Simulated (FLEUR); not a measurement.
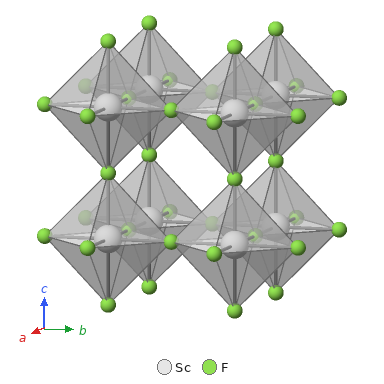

System: ScF₃, space group Pm-3m (No. 221). The picture shows the conventional cell.

Starting cell:
```yaml
crystal:
  lattice:
    - [4.01245, 0.00000, 0.00000]
    - [0.00000, 4.01245, 0.00000]
    - [0.00000, 0.00000, 4.01245]
  atoms:
    - { symbol: Sc, position: [0.00000, 0.00000, 0.00000] }
    - { symbol: F, position: [0.00000, 0.00000, 0.50000] }
    - { symbol: F, position: [0.00000, 0.50000, 0.00000] }
    - { symbol: F, position: [0.50000, 0.00000, 0.00000] }
```

Calculation (FLEUR MaX-R8.1 (later development tree)): all-electron LAPW DFT, no spin polarisation; energies at scaled volumes of the given cell, shape and fractions fixed, counted from the fit's minimum, third-order Birch-Murnaghan fit. Level: LDA.

```csv
setting,value
k mesh,7×7×7
occupations,Fermi–Dirac
smearing width,0.05 eV
potentials,all electron
program settings,"basis FLAPW, kmax 4.73 1/bohr"
```

Predict the energy against volume. The volume takes the values 15.18, 15.50, 16.15, 16.80, 17.12 Å³/atom.

A third-order Birch–Murnaghan fit gives V0 = 15.66 Å³/atom, B0 = 103 GPa and B′ = 3.3. The energy is 4.92 meV/atom at volume 15.18 Å³/atom and 38.34 meV/atom at 17.12 Å³/atom; the lowest computed point is at volume 15.50 Å³/atom (0.43 meV/atom), and no other minimum shows among the points.

```tsv
volume (Å³/atom)	energy (meV/atom)
15.18	4.92
15.50	0.43
16.15	4.80
16.80	23.80
17.12	38.34
```

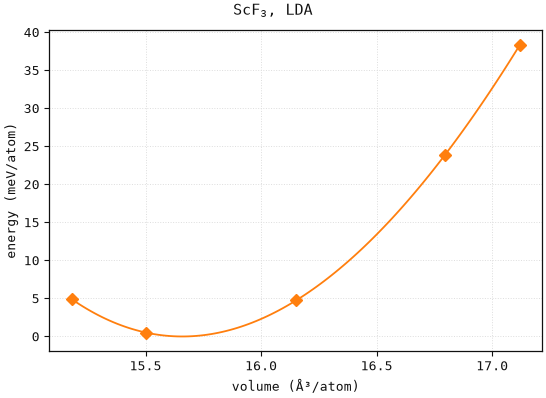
